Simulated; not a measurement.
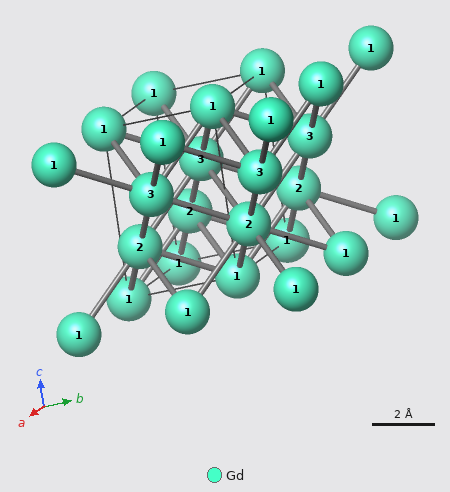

*The structure as given in the input (ball-and-stick view of the cell of the calculation, repeated 2 × 2 × 1, seen slightly off an axis; atoms are numbered from 1 in the order of the input). An atom can appear more than once, as a periodic image.*

## Single-point calculation, with input and output: Gd

System: Gd (3 atoms in the cell).
Method: DFT, PBE, all-electron LAPW, scalar-relativistic.

The structure derives from an entry of the Crystallography Open Database. It belongs to a series of runs on one base structure; here: parallel moments on spinors, LAPW. Figures and captions count atoms from 1; the log counts them from 0 in places.

Input file
```yaml
crystal:
  lattice:
    - [4.05, 0.0, 0.0]
    - [0.0, 4.05, 0.0]
    - [2.025, 2.025, 6.075]
  atoms:
    - { symbol: Gd, position: [0.0, 0.0, 0.0], spin: 7.4, spin_axis: [0.0, 0.0, 1.0] }
    - { symbol: Gd, position: [0.3333333333, 0.3333333333, 0.3333333333], spin: 7.4, spin_axis: [0.0, 0.0, 1.0] }
    - { symbol: Gd, position: [0.6666666667, 0.6666666667, 0.6666666667], spin: 7.4, spin_axis: [0.0, 0.0, 1.0] }
magnetization:
  noncollinear: true
kpoints:
  mp_grid: { grid: [8, 8, 8] }
scf:
  occupations: { method: fermi_dirac, width: 0.03 }
hamiltonian:
  xc: pbe
  pseudopotentials: { kind: all_electron, lapw: { basis_error: 0.001 } }
output:
  eigenvalues: false
```

Run as:
```bash
dft run input.yaml --threads 2 --pin off --max-ram 6144MiB --backend cpu --events-out ev --progress --plain --runs-dir out
```

The program's output
```
settings of this run that can trade accuracy for cost: output.eigenvalues: false. Do not mix this run's numbers with those of runs without the same settings; the input reference describes each key
LAPW: plane waves up to 6.547 Å⁻¹, error target 1.0e-3 eV per atom; small_component_spin mean_spin; Gd in spheres of 1.754 Å, 28 of its electrons in bands, Dirac shells [] (how accurate: hamiltonian.pseudopotentials.lapw.basis_error, Limitations)
band count auto-derived: 120 (N_el = 84.0; filled up to band 84; 102 by the electrons, moments and atoms)
Engine: dft, aarch64-unknown-linux-gnu
Pseudopotentials: kind: all_electron
Pseudopotential: Gd, LAPW, valence charge 28, lapw/all_electron/scalar/gaussian/Gd, Koelling and Harmon's equation, gaussian nucleus
Functional definition: PBE
  parameter kappa = 0.804
  parameter beta = 0.06672455060314922
  exchange = pbe_x(kappa = kappa, mu = beta*pi^2/3)
  correlation = pbe_c(beta = beta)
this run first makes a single point of its starting geometry on two collinear spin channels, or without spin where it has no moments, for its own SCFs to start from. `scf.lower_state_search: off` leaves that single point out
Crystal: 3 atoms, lattice volume = 99.645 Å³
Basis set: ecut = 163.30963888291467 eV, 453 PW (Γ), exchange–correlation at level 2
Bands: 64, of which v1, the nominal top of the filled ones, is band 42 counted from 1 (41 counted from 0)
Symmetry: 48 space group operations
Space group: Im-3m (ITA 229), of the structure as read, at distance tolerance 4.6e-5 Å
Magnetic group: BNS 229.140 (UNI 1642), of the structure as read, at distance tolerance 4.6e-5 Å
k-points: 59 of 512
Non-local potential: Gd, projectors of the file, none
Initial density: superposition of atomic densities (chi_scale 0.1, normalization cell)
Starting moments: Σ|m| = 22.2 μB on 3 of 3 sites
Initial wavefunctions: plane waves of lowest kinetic energy (no species holds an atomic orbital)
Functional: x = pbe(κ = 0.804, μ = 0.2195149727645171), c = pbe(β = 0.06672455060314922)
iter 1 solved again at ethr=6.83e-5 eV; its pass at ethr=1.00e-1 eV (dr2=5.73e-2 eV) is discarded
SCF iter   1: F=—  HF=-920079.290038 eV  |F-HF|=—  |Δ(HF+E_count)|=         —  Δρ=5.87e-3 (↑5.08e-3 ↓5.87e-3)  dr2=5.75e-2  dr2_m=1.65e-2  M=23.027 μB ∫|m|=23.027 μB  β_m=0.30  ethr=6.83e-5  ⟨swp⟩=3.0  Hψ=47793  notcnv=0
Mixer restart at iter 1: flushing history
preconditioner: auto → Kerker (q_TF=auto, 2.652 Å⁻¹)  [metal: Δε(μ)=0.013 eV  Ē_g=12.215 eV  σ=0.030 eV  W_gap=0.11  n_scr=32 (ndim 8)  ℏωp=25.8 eV  f_vac=0.000  D(μ)=4.30/eV (n_scr^D=32)]
spin=Collinear: Kerker preconditioning applied to the charge; magnetization (m = ρ↑ − ρ↓) channel mixes plain (no charge-response kernel on spin).
SCF iter   2: F=—  HF=-920079.304975 eV  |F-HF|=—  |Δ(HF+E_count)|=   1.49e-2  Δρ=4.70e-3 (↑4.13e-3 ↓4.70e-3)  dr2=4.13e-2  dr2_m=1.03e-2  M=23.101 μB ∫|m|=23.101 μB  β_m=0.53  ethr=6.83e-5  ⟨swp⟩=2.0  Hψ=22854  notcnv=0  defer=1
SCF iter   3: F=—  HF=-920079.501541 eV  |F-HF|=—  |Δ(HF+E_count)|=   1.97e-1  Δρ=1.42e-3 (↑1.41e-3 ↓1.42e-3)  dr2=7.78e-3  dr2_m=5.79e-4  M=23.153 μB ∫|m|=23.153 μB  β_m=0.45  ethr=4.91e-5  ⟨swp⟩=2.7  Hψ=24276  notcnv=0
SCF iter   4: F=—  HF=-920079.531884 eV  |F-HF|=—  |Δ(HF+E_count)|=   3.03e-2  Δρ=1.13e-3 (↑1.13e-3 ↓9.95e-4)  dr2=5.71e-3  dr2_m=1.70e-4  M=23.165 μB ∫|m|=23.165 μB  β_m=0.73  ethr=9.26e-6  ⟨swp⟩=2.1  Hψ=21752  notcnv=0
SCF iter   5: F=—  HF=-920079.566028 eV  |F-HF|=—  |Δ(HF+E_count)|=         —  Δρ=6.32e-4 (↑6.32e-4 ↓5.80e-4)  dr2=2.03e-3  dr2_m=3.57e-5  M=23.121 μB ∫|m|=23.121 μB  β_m=0.86  ethr=6.80e-6  ⟨swp⟩=2.5  Hψ=22009  notcnv=0
the basis was enlarged: its passes take 330.9 KiB over the memory plan, 2 of 2 planned eigensolver slots
iter 6 solved again at ethr=4.53e-8 eV; its pass at ethr=2.42e-6 eV (dr2=3.80e-5 eV) is discarded
SCF iter   6: F=—  HF=-920079.574208 eV  |F-HF|=—  |Δ(HF+E_count)|=   8.18e-3  Δρ=1.75e-4 (↑1.75e-4 ↓1.71e-4)  dr2=3.79e-5  dr2_m=2.14e-5  M=23.066 μB ∫|m|=23.066 μB  β_m=0.93  ethr=4.53e-8  ⟨swp⟩=2.3  Hψ=36367  notcnv=0
SCF iter   7: F=—  HF=-920079.574547 eV  |F-HF|=—  |Δ(HF+E_count)|=   3.39e-4  Δρ=5.85e-5 (↑5.85e-5 ↓5.80e-5)  dr2=1.70e-6  dr2_m=2.84e-6  M=23.041 μB ∫|m|=23.041 μB  β_m=0.97  ethr=4.51e-8  ⟨swp⟩=2.9  Hψ=21991  notcnv=0
SCF iter   8: F=—  HF=-920079.574582 eV  |F-HF|=—  |Δ(HF+E_count)|=   3.51e-5  Δρ=1.39e-5 (↑1.39e-5 ↓1.39e-5)  dr2=5.74e-8  dr2_m=1.63e-7  M=23.029 μB ∫|m|=23.029 μB  β_m=0.98  ethr=2.03e-9  ⟨swp⟩=3.0  Hψ=22306  notcnv=0
SCF iter   9: F=—  HF=-920079.574589 eV  |F-HF|=—  |Δ(HF+E_count)|=   6.82e-6  Δρ=6.40e-6 (↑5.36e-6 ↓6.40e-6)  dr2=8.47e-8  dr2_m=1.95e-8  M=23.026 μB ∫|m|=23.026 μB  β_m=0.99  ethr=6.84e-11  ⟨swp⟩=3.1  Hψ=23871  notcnv=0
SCF iter  10: F=—  HF=-920079.574590 eV  |F-HF|=—  |Δ(HF+E_count)|=   1.46e-6  Δρ=2.59e-6 (↑2.09e-6 ↓2.59e-6)  dr2=3.61e-8  dr2_m=3.65e-10  M=23.024 μB ∫|m|=23.024 μB  β_m=1.00  ethr=6.84e-11  ⟨swp⟩=3.0  Hψ=22208  notcnv=0
SCF iter  11: F=—  HF=-920079.574590 eV  |F-HF|=—  |Δ(HF+E_count)|=   7.39e-8  Δρ=8.08e-7 (↑7.45e-7 ↓8.08e-7)  dr2=5.99e-10  dr2_m=3.97e-10  M=23.024 μB ∫|m|=23.024 μB  β_m=1.00  ethr=4.30e-11  ⟨swp⟩=2.1  Hψ=21635  notcnv=0
SCF iter  12: F=-920079.574590 eV  HF=-920079.574590 eV  |F-HF|=2.33e-10  |Δ(HF+E_count)|=   2.31e-8  Δρ=1.46e-7 (↑1.46e-7 ↓1.44e-7)  dr2=7.94e-11  dr2_m=9.13e-13  M=23.024 μB ∫|m|=23.024 μB  ethr=5.66e-12 (applied; sched 1.00e-12)  ⟨swp⟩=2.6  Hψ=21928  notcnv=0
SCF 1 converged in 12 iterations: F = -920079.574590 eV  dr2 = 7.94e-11
this run first made a single point of its starting geometry. This run's own SCFs start from that state's density, with starting moments (7.49, 7.49, 7.49 Bohr magnetons, atom by atom).
Bands: 120, of which v1, the nominal top of the filled ones, is band 84 counted from 1 (83 counted from 0)
Symmetry: 48 space group operations + 48 with time reversal
Moments: of one size on atoms that these operations exchange, one fixing the others by the rotation that the starting moments gave each, and all in one plane where the starting moments lie in one or along one axis (crystal.symmetry.detect: false holds none)
Initial density: read from a saved state, or passed on in memory by an earlier SCF of this step, an earlier step, the calling program or the single point that the run made first
Stability of the state it starts from, as read at its close in the collinear treatment: not read negative (Ritz values of 1 − χ₀K, real part plus size of imaginary part, from 0.30 to 0.49, by its mixing steps under the symmetry group of the SCF that read it); its run was given moments
Starting moments: Σ|m| = 22.2 μB on 3 of 3 sites; this step starts from the density that it was given
iter 1 solved again at ethr=1.27e-9 eV; its pass at ethr=1.00e-1 eV (dr2=1.07e-6 eV) is discarded
SCF iter   1: F=—  HF=-920079.534632 eV  |F-HF|=—  |Δ(HF+E_count)|=         —  Δρ=1.03e-5  dr2=8.03e-9  dr2_m=2.43e-8  ethr=1.27e-9  |M|=2.30e1 ∫|m|=2.30e1 μB  β_m=0.30  ⟨swp⟩=6.0  Hψ=63799  notcnv=0
the basis was enlarged: its passes take 982.4 KiB over the memory plan, 2 of 2 planned eigensolver slots
preconditioner: auto → Kerker (q_TF=auto, 2.652 Å⁻¹)  [metal: Δε(μ)=0.011 eV  Ē_g=11.490 eV  σ=0.030 eV  W_gap=0.09  n_scr=32 (ndim 8)  ℏωp=25.8 eV  f_vac=0.000  D(μ)=5.96/eV (n_scr^D=62)]
spin=Noncollinear: Kerker preconditioning applied to the charge; magnetization (m_x, m_y, m_z) channels mix plain (no charge-response kernel on spin).
SCF iter   2: F=—  HF=-920079.574628 eV  |F-HF|=—  |Δ(HF+E_count)|=         —  Δρ=1.29e-4  dr2=1.37e-6  dr2_m=3.79e-6  ethr=1.30e-11 (applied; sched 9.56e-12)  |M|=2.30e1 ∫|m|=2.30e1 μB  β_m=0.26  ⟨swp⟩=3.9  Hψ=26133  notcnv=0
the basis was enlarged: its passes take 5.2 MiB over the memory plan, 2 of 2 planned eigensolver slots
SCF iter   3: F=—  HF=-920079.574564 eV  |F-HF|=—  |Δ(HF+E_count)|=   6.39e-5  Δρ=3.51e-5  dr2=2.43e-7  dr2_m=2.81e-7  ethr=1.28e-11 (applied; sched 9.56e-12)  |M|=2.30e1 ∫|m|=2.30e1 μB  β_m=0.22  ⟨swp⟩=4.0  Hψ=25312  notcnv=0
SCF iter   4: F=—  HF=-920079.574568 eV  |F-HF|=—  |Δ(HF+E_count)|=   3.38e-6  Δρ=3.63e-6  dr2=2.98e-9  dr2_m=3.00e-9  ethr=1.20e-11 (applied; sched 9.56e-12)  |M|=2.30e1 ∫|m|=2.30e1 μB  β_m=0.39  ⟨swp⟩=3.1  Hψ=24031  notcnv=0
SCF iter   5: F=—  HF=-920079.574575 eV  |F-HF|=—  |Δ(HF+E_count)|=   7.02e-6  Δρ=3.84e-6  dr2=1.12e-9  dr2_m=3.37e-9  ethr=1.12e-11 (applied; sched 3.55e-12)  |M|=2.30e1 ∫|m|=2.30e1 μB  β_m=0.69  ⟨swp⟩=3.0  Hψ=22526  notcnv=0
SCF iter   6: F=—  HF=-920079.574576 eV  |F-HF|=—  |Δ(HF+E_count)|=   1.52e-6  Δρ=3.12e-6  dr2=7.80e-10  dr2_m=2.22e-9  ethr=1.04e-11 (applied; sched 1.33e-12)  |M|=2.30e1 ∫|m|=2.30e1 μB  β_m=0.85  ⟨swp⟩=2.0  Hψ=21036  notcnv=0
SCF iter   7: F=—  HF=-920079.574578 eV  |F-HF|=—  |Δ(HF+E_count)|=   2.33e-6  Δρ=3.82e-7  dr2=1.10e-11  dr2_m=3.34e-11  ethr=1.04e-11 (applied; sched 1.00e-12)  |M|=2.30e1 ∫|m|=2.30e1 μB  β_m=0.56  ⟨swp⟩=2.1  Hψ=21039  notcnv=0
SCF iter   8: F=—  HF=-920079.574581 eV  |F-HF|=—  |Δ(HF+E_count)|=   2.16e-6  Δρ=7.79e-7  dr2=3.50e-11  dr2_m=1.38e-10  ethr=1.04e-11 (applied; sched 1.00e-12)  |M|=2.30e1 ∫|m|=2.30e1 μB  β_m=0.51  ⟨swp⟩=2.0  Hψ=21036  notcnv=0
SCF iter   9: F=-920079.574582 eV  HF=-920079.574582 eV  |F-HF|=2.18e-7  |Δ(HF+E_count)|=   1.21e-6  Δρ=9.88e-7  dr2=8.98e-10  dr2_m=5.32e-11  ethr=1.05e-11 (applied; sched 1.00e-12)  |M|=2.30e1 ∫|m|=2.30e1 μB  β_m=0.52  ⟨swp⟩=3.0  Hψ=21266  notcnv=0
SCF iter  10: F=-920079.574582 eV  HF=-920079.574582 eV  |F-HF|=2.92e-8  |Δ(HF+E_count)|=   1.96e-7  Δρ=3.86e-6  dr2=9.18e-10  dr2_m=3.41e-9  ethr=1.05e-11 (applied; sched 1.00e-12)  |M|=2.30e1 ∫|m|=2.30e1 μB  β_m=0.76  ⟨swp⟩=2.7  Hψ=21115  notcnv=0
SCF iter  11: F=-920079.574582 eV  HF=-920079.574582 eV  |F-HF|=8.61e-9  |Δ(HF+E_count)|=   1.79e-8  Δρ=1.98e-6  dr2=3.22e-10  dr2_m=8.98e-10  ethr=1.04e-11 (applied; sched 1.00e-12)  |M|=2.30e1 ∫|m|=2.30e1 μB  ⟨swp⟩=2.0  Hψ=21036  notcnv=0
SCF 2 converged in 11 iterations: F = -920079.574582 eV  dr2 = 3.22e-10
at 1 of the mixer's solves, the last at iteration 8, it left a direction of its history that read negative out of its fit and stepped the other way along it
WARN: this state was not checked for a lower one beside it: the run's test of it (scf.lower_state_search) could not run behind this SCF: none is made under non-collinear spin (noncollinear)
SCF converged after 11 iterations
Magnetization: |M| = 23.0236 μB,  M = (+0.0000, +0.0000, +23.0236) μB
Absolute magnetization: 23.0236 μB (∫|m|)
Moment direction: held on its axis by an average over the rotations of spin about it
  site 0: m = (+0.0000, -0.0000, +7.4856) μB, |m| = 7.4856 μB  (R = 1.75 Å)
  site 1: m = (+0.0000, -0.0000, +7.4856) μB, |m| = 7.4856 μB  (R = 1.75 Å)
  site 2: m = (+0.0000, -0.0000, +7.4856) μB, |m| = 7.4856 μB  (R = 1.75 Å)
Free energy (F): -920079.574582 eV
Harris-Foulkes:  -920079.574582 eV  (|F-HF|=8.61e-9)
Internal energy: -920079.556794 eV  (E = F + TS)
E sigma→0 (E₀):  -920079.565688 eV
Entropy (-TS):   -0.017788 eV (-5.929 meV/atom)
Fermi energy:    14.180132 eV
--- Per-component energies (eV) ---
  E_band       = -3787.102467
  E_kinetic    = 1000118.678833
  E_xc         = -20414.298277
  E_electrostatic = -1899783.937350  (all electrons and nuclei)
  E_smearing   = -0.017788  (= −TS)
  E_closure    = 0.000000  (closes the sum)
  E_atoms      = -920037.536440  (free atoms, spherical and without spin; not in F)
  Σ components = -920079.574582   (vs F -920079.574582, Δ=0.00e0)
  Basis errors (estimates in eV, not in F): energy 2.3e-4 per atom: plane waves 1.9e-4 (1.0e-4 summed), levels above the bands 2.3e-48, relativity 3.0e-8, radial functions 3.4e-5, core shells 5.5e-7; eigenvalues (radial functions only) 1.4e-6; not estimated: angular momenta, meshes, grids; target (lapw.basis_error) 1.0e-3; muffin-tin radii Gd 1.754 Å
settings of this run that can trade accuracy for cost: output.eigenvalues: false. Do not mix this run's numbers with those of runs without the same settings; the input reference describes each key
```

Results in brief

```csv
quantity,value
outcome,converged
space group (tolerance 0.01 Å),Im-3m (229)
electrons in bands (core shells apart),84
free energy,−920079.5746 eV
Fermi energy,14.180 eV
net moment of the cell,23.02 μB
integrated absolute moment,23.02 μB
hardware,"2 threads of Arm Neoverse V2, 24 GiB of memory available, shared host"
wall time,7 min (CPU time 14 min)
peak memory,2 GiB
```

Remarks

The program warns: the state was not tested for a lower one.
